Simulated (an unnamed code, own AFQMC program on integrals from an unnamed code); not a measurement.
# BSiH (singlet): quantum Monte Carlo beside coupled cluster at distance Si1–B2 = 2.135 Å, 6-31G, part 2 of 3

unnamed code, Gaussian basis, and an in-house AFQMC program on its integrals; all values are calculated; 6-31G, frozen cores. The steps go on from the part before.

### Step 14. Phaseless AFQMC, first-order trial on RHF (settings varied)

It reads the integrals that the CCSD(T) run on this determinant wrote.

Started as:

```sh
$ afqmc ham --method phaseless --trial mp1 --walkers 40 --populations 1 --least-time 40 --time-step 0.04 --steps-per-block 25 --equilibration-blocks 10 --max-blocks 20 --target-error 0.00068 --factor-cut 1e-05 --seed 6760 --release-times 0.3,0.6,0.9,1.2 --release-step 0.02 --release-every 1 --taylor-order 6
```

Output:

```text
orbitals 18  electrons 4 4  factors 105 of 298
reference energy -313.98424338 Eh
CCSD correlation -0.12145370 Eh in 14 cycles, weight of the determinant in the CISD state 0.8500
energy of the start -314.076127 Eh
 block  time / (1/Eh)  mean weight  energy / Eh
     1     1.000  0.9967  -314.092090
     2     2.000  1.0107  -314.099149
     3     3.000  1.0129  -314.101744
     4     4.000  1.0000  -314.113238
     5     5.000  1.0042  -314.108196
     6     6.000  0.9977  -314.109052
     7     7.000  0.9968  -314.107064
     8     8.000  0.9981  -314.106015
     9     9.000  1.0012  -314.102898
    10    10.000  0.9922  -314.102261
    11    11.000  0.9887  -314.105569
    12    12.000  1.0041  -314.101668
    13    13.000  1.0081  -314.108605
    14    14.000  1.0038  -314.103062
    15    15.000  1.0033  -314.102778
    16    16.000  0.9986  -314.102767
    17    17.000  1.0085  -314.104434
    18    18.000  0.9967  -314.102717
    19    19.000  1.0082  -314.107786
    20    20.000  1.0009  -314.114342
    21    21.000  0.9966  -314.109002
    22    22.000  1.0013  -314.101756
    23    23.000  1.0111  -314.110756
    24    24.000  0.9928  -314.135134
    25    25.000  1.0140  -314.142357
    26    26.000  0.9813  -314.101558
    27    27.000  0.9831  -314.112967
    28    28.000  0.9926  -314.117306
    29    29.000  1.0065  -314.111168
    30    30.000  0.9993  -314.127434
blocks merged  error / Eh  count
     1  0.002575  20
     2  0.002558  10
released: time / (1/Eh)  energy / Eh  error  mean overlap
  0.30  -314.112254  0.002238  0.9759
  0.60  -314.110933  0.001705  0.9773
  0.90  -314.111773  0.001935  0.9575
  1.20  -314.112389  0.001956  0.9366
energy -314.111171 +/- 0.002575 Eh
```

Energy -8547.4004 ± 0.0701 eV. The run doesn't count as converged. Caveats: constraint bias not in the error; error not settled; error above the target.

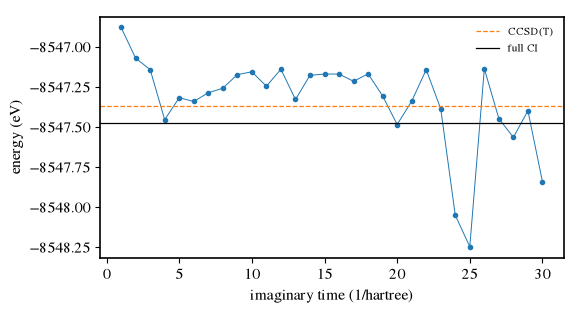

Block energies along the walk.

### Step 15. Free-projection AFQMC, CISD trial on RHF (settings varied)

It reads the integrals that the CCSD(T) run on this determinant wrote.

Started as:

```sh
$ afqmc ham --method free --trial cisd --walkers 20 --time-step 0.05 --max-blocks 30 --target-error 0.00068 --factor-cut 1e-05 --seed 8163 --times 0.0,0.5,1.0,2.0,3.0,4.0 --taylor-order 4
```

Output:

```text
orbitals 18  electrons 4 4  factors 105 of 298
reference energy -313.98424338 Eh
CCSD correlation -0.12145370 Eh in 14 cycles, weight of the determinant in the CISD state 0.8500
repeat  energy at the last time / Eh  error
    10  -314.115109  0.001833
    20  -314.113292  0.001452
    30  -314.113175  0.001378
time / (1/Eh)  energy / Eh  error  mean overlap
  0.00  -314.105082  0.000569  1.1652
  0.50  -314.107818  0.000563  1.1779
  1.00  -314.109534  0.000657  1.1718
  2.00  -314.110343  0.000580  1.1600
  3.00  -314.111670  0.000956  1.1284
  4.00  -314.113175  0.001378  1.0606
energy -314.113175 +/- 0.001378 Eh
```

Energy -8547.4549 ± 0.0375 eV. Caveats: remainder of the start not in the error; error above the target.

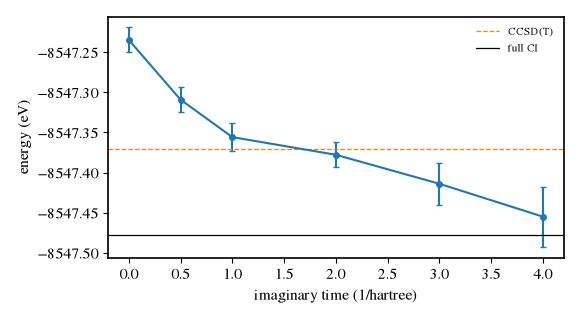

Energy against projection time, with error bars.

### Step 16. UHF

The input, in.yaml:

```yaml
crystal:
  periodic: [false, false, false]
  atoms:
    - {symbol: Si, position_ang: [0.000000, 0.000000, 1.818655]}
    - {symbol: B, position_ang: [0.000000, 0.000000, -0.316345]}
    - {symbol: H, position_ang: [0.000000, 0.000000, -1.502311]}
basis:
  gaussian: {orbitals: 6-31G}
magnetization: {spin_polarized: true, initial_magnetization: 0}
hamiltonian: {xc: hf}
output: {orbitals: {seedname: orbitals}}
```

Started as:

```sh
$ dft run in.yaml --threads 1 --pin off --events-out ev --progress --plain --max-ram 16896MiB --backend cuda --devices 0, --max-vram 18GiB
```

Output (excerpt; [...] marks lines left out):

```text
Functional definition: HF
  name "HF"
  cite "Fock, Z. Phys. 61, 126 (1930) doi:10.1007/BF01340294"
  parent pbe
[...]
298 factors; integrals over basis functions are off by at most 2.6e-4 eV
[...]
mean field -8544.70845867 eV, -314.0122440448 hartree, gradient 2.1e-5 eV, S^2 1.009343; 10 other end points of the search recorded, 0 dependent functions left out
reference -8544.70845867 eV, -314.0122440448 hartree; 10, 10 occupied and 14, 14 virtual orbitals, 298 factors
Total energy: -8544.70845867 eV, -314.0122440448 hartree
```

Wall time 4.2 s (1 × NVIDIA H100 80GB HBM3 with 1 thread of AMD EPYC 7R13 (Zen 3), shared host); peak host memory 1.5 GiB.

From the report: ⟨S²⟩ of the determinant 1.009 (pure singlet: 0.00). The determinant is far from a pure spin state, so its energy mixes those of several spin states (harmless only where they are near-degenerate, as at dissociation).

### Step 17. CCSD(T) on UHF

in.yaml: that of step 16 with these lines changed.

```diff
@@ -9,3 +9,2 @@
 magnetization: {spin_polarized: true, initial_magnetization: 0}
-hamiltonian: {xc: hf}
-output: {orbitals: {seedname: orbitals}}
+correlation: {method: ccsd_t, electrons: outside_noble_gas, hamiltonian_folder: ham}
```

Same command.

Output:

```text
Functional definition: HF
  name "HF"
  cite "Fock, Z. Phys. 61, 126 (1930) doi:10.1007/BF01340294"
  parent pbe
  exchange = exact_x
  correlation = 0
298 factors; integrals over basis functions are off by at most 2.6e-4 eV
mean field evaluation 1: about -8543.4139 eV, gradient 6.3e0 eV
mean field evaluation 2: about -8543.4139 eV, gradient 6.3e0 eV
mean field evaluation 4: about -8543.9304 eV, gradient 1.1e0 eV
mean field evaluation 8: about -8543.9465 eV, gradient 3.4e-2 eV
mean field evaluation 16: about -8544.0631 eV, gradient 7.4e-1 eV
mean field evaluation 32: about -8544.7087 eV, gradient 4.7e-2 eV
mean field evaluation 64: about -8544.3723 eV, gradient 4.0e-1 eV
mean field evaluation 96: about -8543.9465 eV, gradient 3.4e-5 eV
mean field evaluation 128: about -8544.3073 eV, gradient 2.5e-1 eV
mean field evaluation 160: about -8544.7085 eV, gradient 2.1e-6 eV
mean field evaluation 192: about -8544.3106 eV, gradient 1.1e-4 eV
mean field evaluation 224: about -8543.9465 eV, gradient 2.5e-3 eV
mean field evaluation 256: about -8544.6582 eV, gradient 1.4e0 eV
mean field evaluation 288: about -8544.2749 eV, gradient 5.9e-1 eV
mean field evaluation 320: about -8542.8880 eV, gradient 3.3e-1 eV
mean field evaluation 352: about -8541.5706 eV, gradient 2.5e0 eV
mean field evaluation 384: about -8541.9074 eV, gradient 1.7e0 eV
mean field evaluation 416: about -8544.3106 eV, gradient 1.6e-3 eV
mean field evaluation 448: about -8540.8430 eV, gradient 8.5e-1 eV
mean field evaluation 480: about -8541.2918 eV, gradient 1.1e-3 eV
mean field evaluation 512: about -8541.1769 eV, gradient 2.2e0 eV
mean field evaluation 544: about -8542.1199 eV, gradient 6.5e-1 eV
mean field evaluation 576: about -8542.1418 eV, gradient 5.8e-4 eV
mean field evaluation 608: about -8541.2918 eV, gradient 8.4e-4 eV
mean field evaluation 640: about -8543.9414 eV, gradient 5.3e-1 eV
mean field evaluation 672: about -8542.1311 eV, gradient 1.6e-1 eV
mean field evaluation 704: about -8541.4486 eV, gradient 5.5e-1 eV
mean field evaluation 736: about -8541.2918 eV, gradient 1.7e-3 eV
mean field evaluation 768: about -8544.7084 eV, gradient 1.6e-2 eV
mean field evaluation 800: about -8543.9487 eV, gradient 1.4e-1 eV
mean field evaluation 832: about -8544.3103 eV, gradient 5.0e-2 eV
mean field evaluation 864: about -8544.3106 eV, gradient 2.4e-3 eV
mean field evaluation 896: about -8542.8931 eV, gradient 5.8e-4 eV
mean field evaluation 928: about -8542.1476 eV, gradient 5.9e-1 eV
mean field evaluation 960: about -8541.3234 eV, gradient 5.5e0 eV
mean field evaluation 992: about -8540.9406 eV, gradient 4.0e0 eV
mean field evaluation 1024: about -8541.2898 eV, gradient 2.3e-1 eV
mean field evaluation 1056: about -8542.1418 eV, gradient 7.0e-4 eV
mean field -8544.70845867 eV, -314.0122440448 hartree, gradient 2.2e-6 eV, S^2 1.009343; 26 other end points of the search recorded, 0 dependent functions left out
determinant -8544.70845867 eV, -314.0122440448 hartree, with singles and doubles -8547.59867660 eV, -314.1184575945 hartree
determinant -8544.63480674 eV, -314.0095373863 hartree, with singles and doubles -8547.60859000 eV, -314.1188219054 hartree
determinant -8544.31062264 eV, -313.9976238404 hartree, with singles and doubles -8547.23179440 eV, -314.1049749225 hartree
determinant -8543.94652164 eV, -313.9842433753 hartree, with singles and doubles -8547.25137526 eV, -314.1056945058 hartree
determinant -8542.89305317 eV, -313.9455291231 hartree, with singles and doubles -8545.69128198 eV, -314.0483621353 hartree
determinant -8542.50702898 eV, -313.9313429956 hartree, with singles and doubles -8545.69836732 eV, -314.0486225165 hartree
determinant -8542.14182302 eV, -313.9179219241 hartree, with singles and doubles -8545.72175368 eV, -314.0494819495 hartree
determinant -8541.44468775 eV, -313.8923026758 hartree, with singles and doubles -8545.05839070 eV, -314.0251038096 hartree
determinant -8541.29182604 eV, -313.8866851113 hartree, with singles and doubles -8544.04121178 eV, -313.9877231737 hartree
determinant -8544.70845867 eV, -314.0122440448 hartree, with singles and doubles -8547.61839953 eV, -314.1191823989 hartree
determinant -8544.63480674 eV, -314.0095373863 hartree, with singles and doubles -8547.63200284 eV, -314.1196823112 hartree
determinant -8544.31062264 eV, -313.9976238404 hartree, with singles and doubles -8547.24258720 eV, -314.1053715506 hartree
determinant -8543.94652164 eV, -313.9842433753 hartree, with singles and doubles -8547.25144682 eV, -314.1056971355 hartree
6 core orbitals not correlated: weight in the atoms' cores, before any rotation towards them, 1.000 or more for the frozen orbitals, at most 0.000 for the correlated occupied ones
reference -8544.63480675 eV, -314.0095373864 hartree; 4, 4 occupied and 14, 14 virtual orbitals, 298 factors
second order -2.24802696 eV of doubles, -0.00000000 eV of singles
cycle   1  -2.99719986 eV  change   -3.8e-6 eV  update   1.3e-5
cycle   2  -2.99719809 eV  change    1.8e-6 eV  update   3.5e-6
perturbative correction -0.16160955 eV, -0.0059390413 hartree
WARN: the results are in doubt because among natural orbitals full CI differs from the method by +0.337 eV
Total energy: -8547.79361438 eV, -314.1256214259 hartree
In doubt: among natural orbitals full CI differs from the method by +0.337 eV
```

Run time: 19 s. Hardware: 1 × NVIDIA H100 80GB HBM3 with 1 thread of AMD EPYC 7R13 (Zen 3), shared host; peak host memory 1.5 GiB.

From the report: ⟨S²⟩ of the determinant 1.000 (pure singlet: 0.00); correlation -3.1588 eV; T1 0.032; largest double amplitude 0.24. The determinant is far from a pure spin state, so its energy mixes those of several spin states (harmless only where they are near-degenerate, as at dissociation). The program marks this result as in doubt; its last lines say why.

This run also writes the integrals to the folder ham.

### Step 18. CCSDT(Q) on UHF

in.yaml: that of step 17 with these lines changed.

```diff
@@ -9,2 +9,2 @@
 magnetization: {spin_polarized: true, initial_magnetization: 0}
-correlation: {method: ccsd_t, electrons: outside_noble_gas, hamiltonian_folder: ham}
+correlation: {method: ccsdt_q, electrons: outside_noble_gas}
```

The command is unchanged.

Output:

```text
Functional definition: HF
  name "HF"
  cite "Fock, Z. Phys. 61, 126 (1930) doi:10.1007/BF01340294"
  parent pbe
  exchange = exact_x
  correlation = 0
492 factors; integrals over basis functions are off by at most 1.7e-7 eV
mean field evaluation 1: about -8543.4139 eV, gradient 6.3e0 eV
mean field evaluation 2: about -8543.4139 eV, gradient 6.3e0 eV
mean field evaluation 4: about -8543.9304 eV, gradient 1.1e0 eV
mean field evaluation 8: about -8543.9465 eV, gradient 3.4e-2 eV
mean field evaluation 16: about -8544.0632 eV, gradient 7.3e-1 eV
mean field evaluation 32: about -8544.7085 eV, gradient 5.9e-2 eV
mean field evaluation 64: about -8544.3723 eV, gradient 4.0e-1 eV
mean field evaluation 96: about -8544.6348 eV, gradient 1.8e-6 eV
mean field evaluation 128: about -8543.8976 eV, gradient 1.9e0 eV
mean field evaluation 160: about -8544.7082 eV, gradient 6.0e-3 eV
mean field evaluation 192: about -8544.3114 eV, gradient 1.8e-2 eV
mean field evaluation 224: about -8543.9465 eV, gradient 2.5e-2 eV
mean field evaluation 256: about -8544.7085 eV, gradient 1.8e-3 eV
mean field evaluation 288: about -8544.1903 eV, gradient 1.4e0 eV
mean field evaluation 320: about -8542.6449 eV, gradient 1.4e0 eV
mean field evaluation 352: about -8541.6899 eV, gradient 2.5e0 eV
mean field evaluation 384: about -8542.2851 eV, gradient 6.6e-1 eV
mean field evaluation 416: about -8543.3107 eV, gradient 5.1e0 eV
mean field evaluation 448: about -8540.8270 eV, gradient 2.6e-2 eV
mean field evaluation 480: about -8541.8185 eV, gradient 4.7e0 eV
mean field evaluation 512: about -8541.2919 eV, gradient 1.0e-1 eV
mean field evaluation 544: about -8542.1384 eV, gradient 1.9e-1 eV
mean field evaluation 576: about -8543.2315 eV, gradient 4.5e0 eV
mean field evaluation 608: about -8541.2615 eV, gradient 5.8e-1 eV
mean field evaluation 640: about -8543.9465 eV, gradient 3.4e-2 eV
mean field evaluation 672: about -8542.1416 eV, gradient 4.9e-2 eV
mean field evaluation 704: about -8541.4447 eV, gradient 3.4e-2 eV
mean field evaluation 736: about -8540.9465 eV, gradient 2.5e0 eV
mean field evaluation 768: about -8544.7085 eV, gradient 4.3e-4 eV
mean field evaluation 800: about -8543.9465 eV, gradient 9.3e-3 eV
mean field evaluation 832: about -8544.3106 eV, gradient 3.1e-3 eV
mean field evaluation 864: about -8543.1623 eV, gradient 4.7e0 eV
mean field evaluation 896: about -8542.5049 eV, gradient 2.0e-1 eV
mean field evaluation 928: about -8542.2781 eV, gradient 6.0e-1 eV
mean field evaluation 960: about -8543.8812 eV, gradient 2.8e0 eV
mean field evaluation 992: about -8540.8270 eV, gradient 1.4e-1 eV
mean field evaluation 1024: about -8541.2918 eV, gradient 1.8e-2 eV
mean field evaluation 1056: about -8543.9456 eV, gradient 2.4e-1 eV
mean field evaluation 1088: about -8542.1419 eV, gradient 3.3e-3 eV
mean field evaluation 1120: about -8541.4448 eV, gradient 5.2e-2 eV
mean field evaluation 1152: about -8541.2203 eV, gradient 1.5e0 eV
mean field -8544.70847617 eV, -314.0122446879 hartree, gradient 1.4e-6 eV, S^2 1.009343; 26 other end points of the search recorded, 0 dependent functions left out
determinant -8544.70847617 eV, -314.0122446879 hartree, with singles and doubles -8547.59870174 eV, -314.1184585184 hartree
determinant -8544.63482834 eV, -314.0095381799 hartree, with singles and doubles -8547.60861411 eV, -314.1188227912 hartree
determinant -8544.31063156 eV, -313.9976241680 hartree, with singles and doubles -8547.23179463 eV, -314.1049749307 hartree
determinant -8543.94652198 eV, -313.9842433879 hartree, with singles and doubles -8547.25137088 eV, -314.1056943447 hartree
determinant -8542.89307065 eV, -313.9455297653 hartree, with singles and doubles -8545.69130147 eV, -314.0483628513 hartree
determinant -8542.50706651 eV, -313.9313443749 hartree, with singles and doubles -8545.69839050 eV, -314.0486233686 hartree
determinant -8542.14185335 eV, -313.9179230389 hartree, with singles and doubles -8545.72176998 eV, -314.0494825485 hartree
determinant -8541.44468116 eV, -313.8923024337 hartree, with singles and doubles -8545.05838050 eV, -314.0251034347 hartree
determinant -8541.29186361 eV, -313.8866864921 hartree, with singles and doubles -8544.04125945 eV, -313.9877249257 hartree
determinant -8544.70847617 eV, -314.0122446879 hartree, with singles and doubles -8547.61842619 eV, -314.1191833788 hartree
determinant -8544.63482834 eV, -314.0095381799 hartree, with singles and doubles -8547.63202895 eV, -314.1196832707 hartree
determinant -8544.31063156 eV, -313.9976241680 hartree, with singles and doubles -8547.24258584 eV, -314.1053715005 hartree
determinant -8543.94652198 eV, -313.9842433879 hartree, with singles and doubles -8547.25144471 eV, -314.1056970579 hartree
6 core orbitals not correlated: weight in the atoms' cores, before any rotation towards them, 1.000 or more for the frozen orbitals, at most 0.000 for the correlated occupied ones
reference -8544.63482834 eV, -314.0095381799 hartree; 4, 4 occupied and 14, 14 virtual orbitals, 492 factors
second order -2.24805374 eV of doubles, -0.00000000 eV of singles
cycle   1  -2.67092247 eV  change   -4.2e-1 eV  update   9.5e-2
cycle   2  -2.98280283 eV  change   -3.1e-1 eV  update   4.8e-2
cycle   3  -3.11314200 eV  change   -1.3e-1 eV  update   2.9e-2
cycle   4  -3.12213326 eV  change   -9.0e-3 eV  update   1.8e-2
cycle   5  -3.13218458 eV  change   -1.0e-2 eV  update   1.6e-2
cycle   6  -3.14322193 eV  change   -1.1e-2 eV  update   1.5e-2
cycle   7  -3.15909959 eV  change   -1.6e-2 eV  update   1.5e-2
cycle   8  -3.27702250 eV  change   -1.2e-1 eV  update   1.4e-2
cycle   9  -3.30951006 eV  change   -3.2e-2 eV  update   6.8e-3
cycle  10  -3.32165454 eV  change   -1.2e-2 eV  update   2.9e-3
cycle  11  -3.32354102 eV  change   -1.9e-3 eV  update   1.0e-3
cycle  12  -3.32487116 eV  change   -1.3e-3 eV  update   5.2e-4
cycle  13  -3.32593230 eV  change   -1.1e-3 eV  update   2.4e-4
cycle  14  -3.32520598 eV  change    7.3e-4 eV  update   1.2e-4
cycle  15  -3.32599680 eV  change   -7.9e-4 eV  update   7.6e-5
cycle  16  -3.32543150 eV  change    5.7e-4 eV  update   7.0e-5
cycle  17  -3.32551584 eV  change   -8.4e-5 eV  update   2.0e-5
cycle  18  -3.32550335 eV  change    1.2e-5 eV  update   6.8e-6
cycle  19  -3.32550284 eV  change    5.1e-7 eV  update   3.6e-6
cycle  20  -3.32550158 eV  change    1.3e-6 eV  update   2.0e-6
cycle  21  -3.32550140 eV  change    1.8e-7 eV  update   7.7e-7
cycle  22  -3.32550077 eV  change    6.3e-7 eV  update   4.0e-7
perturbative correction -0.04813245 eV, -0.0017688349 hartree
WARN: the results are in doubt because among natural orbitals full CI differs from the method by +0.501 eV
Total energy: -8548.00846156 eV, -314.1335169139 hartree
In doubt: among natural orbitals full CI differs from the method by +0.501 eV
```

Wall time 22 s (1 × NVIDIA H100 80GB HBM3 with 1 thread of AMD EPYC 7R13 (Zen 3), shared host); peak host memory 1.5 GiB.

From the report: ⟨S²⟩ of the determinant 1.000 (pure singlet: 0.00); correlation -3.3736 eV; T1 0.027; largest double amplitude 0.88. The determinant is far from a pure spin state, so its energy mixes those of several spin states (harmless only where they are near-degenerate, as at dissociation). Mind the lines of doubt at the end of the log.

[end of part 2 of 3]
